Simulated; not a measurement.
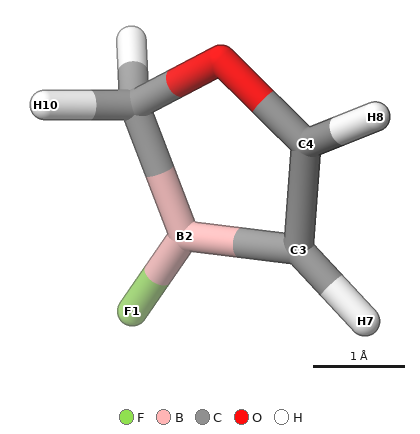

**Figure 1.** The structure (stick view, seen at a tilt; atoms are numbered from 1 in the order of the input). Bond lengths as drawn: B–C 1.51 to 1.58 Å, B–F 1.33 Å, C–C 1.35 Å, C–H 1.08 to 1.09 Å and C–O 1.33 to 1.44 Å.

# Single-point calculation of C3H4BFO (charge −4)

- system: C3H4BFO, charge −4
- method: UKS BLYP-d4/def2-SVPD

Some settings of this run were made unusual or wrong on purpose. The geometry comes from this level: PBE0-D4/def2-TZVP. Figures and captions count atoms from 1; the log counts them from 0 in places.

## Input
```yaml
crystal:
  periodic: [false, false, false]
  atoms:
    - {symbol: F, position_ang: [0.781327, 0.737921, 2.141436]}
    - {symbol: B, position_ang: [0.371554, 0.273077, 0.966590]}
    - {symbol: C, position_ang: [0.454289, -1.115436, 0.374812]}
    - {symbol: C, position_ang: [-0.122257, -0.990204, -0.842569]}
    - {symbol: O, position_ang: [-0.588317, 0.201262, -1.216818]}
    - {symbol: C, position_ang: [-0.344653, 1.138822, -0.147754]}
    - {symbol: H, position_ang: [0.848616, -2.056138, 0.729239]}
    - {symbol: H, position_ang: [-0.269377, -1.755250, -1.598944]}
    - {symbol: H, position_ang: [-1.308993, 1.560372, 0.150262]}
    - {symbol: H, position_ang: [0.260910, 1.954476, -0.553254]}
basis:
  gaussian: {orbitals: def2-SVPD}
total_charge: -4
magnetization: {spin_polarized: true, initial_magnetization: 0}
hamiltonian: {xc: {name: BLYP}, dispersion: d4}
scf: {lower_state_search: off}
output: {forces: true}
```

Machine: 4 threads of Intel Xeon, 15 GiB of memory available, shared host.

Run as:
```bash
dft run in.yaml --threads 4 --pin off --events-out ev --progress --plain --max-ram 10444MiB
```

## The program's output
```
Functional definition: BLYP
  name "BLYP"
  cite "Becke, Phys. Rev. A 38, 3098 (1988) doi:10.1103/PhysRevA.38.3098"
  cite "Lee, Yang & Parr, Phys. Rev. B 37, 785 (1988) doi:10.1103/PhysRevB.37.785"
  parameter beta = 0.0042
  parameter a = 0.04918
  parameter b = 0.132
  parameter c = 0.2533
  parameter d = 0.349
  exchange = b88_x(beta = beta)
  correlation = lyp_c(a = a, b = b, c = c, d = d)
these checks for a lower state are left out or cut short: stability, starts, cluster_reference, orbital_swaps, neighbouring_geometries, increment
1292 factors; their error is unknown
mean field evaluation 1: about -8192.6222 eV, gradient 2.4e2 eV
mean field evaluation 2: about -7867.5292 eV, gradient 3.3e2 eV
mean field evaluation 4: about -8393.1656 eV, gradient 1.5e2 eV
mean field evaluation 8: about -8581.4037 eV, gradient 1.6e1 eV
mean field evaluation 16: about -8583.1498 eV, gradient 7.5e-1 eV
mean field evaluation 32: about -8583.1594 eV, gradient 1.8e-3 eV
a density is far from that of the atoms, so the factors are made again for it
1667 factors; integrals over basis functions are off by at most 7.6e-4 eV
mean field -8583.15916018 eV, -315.4252812623 hartree, gradient 2.6e-6 eV, S^2 0.000000; 0 other end points of the search recorded, 0 dependent functions left out
the calculation of the forces begins
reference -8583.15946626 eV, -315.4252925106 hartree; 24, 24 occupied and 134, 134 virtual orbitals, 1667 factors
Total energy: -8584.09943735 eV, -315.4598358109 hartree
Atom 0 at     0.781327     0.737921     2.141436 Å, force     0.453308     0.209385     1.129646 eV/Å
Atom 1 at     0.371554     0.273077     0.966590 Å, force     0.112131     0.340842     0.440381 eV/Å
Atom 2 at     0.454289    -1.115436     0.374812 Å, force     0.181766     0.458675     0.662423 eV/Å
Atom 3 at    -0.122257    -0.990204    -0.842569 Å, force    -0.262249    -0.560686    -0.898721 eV/Å
Atom 4 at    -0.588317     0.201262    -1.216818 Å, force    -0.553118     0.241644    -1.099065 eV/Å
Atom 5 at    -0.344653     1.138822    -0.147754 Å, force     0.184661    -0.390317     0.192043 eV/Å
Atom 6 at     0.848616    -2.056138     0.729239 Å, force     0.259558    -0.791281     0.136600 eV/Å
Atom 7 at    -0.269377    -1.755250    -1.598944 Å, force    -0.045870    -0.560146    -0.415883 eV/Å
Atom 8 at    -1.308993     1.560372     0.150262 Å, force    -0.604064     0.415811     0.122717 eV/Å
Atom 9 at     0.260910     1.954476    -0.553254 Å, force     0.273878     0.636073    -0.270142 eV/Å
Dipole moment:    -0.141566     0.169717    -0.220513 e Å
Checks for a lower state left out: stability, starts, cluster_reference, orbital_swaps, neighbouring_geometries, increment
```

## What the run reported

| quantity | value |
| --- | --- |
| outcome | converged |
| total energy | −8584.0994 eV |
| mean-field energy | −8583.1595 eV |
| dispersion energy | −0.9400 eV |
| largest force (length of the vector) | 1.254 eV/Å |
| wall time | 4.9 s (CPU time 17 s) |
| peak memory | 0.5 GiB |

## What went wrong

A setting was made wrong on purpose: charge. The program still converged, but the numbers can't be taken as results for the intended system.
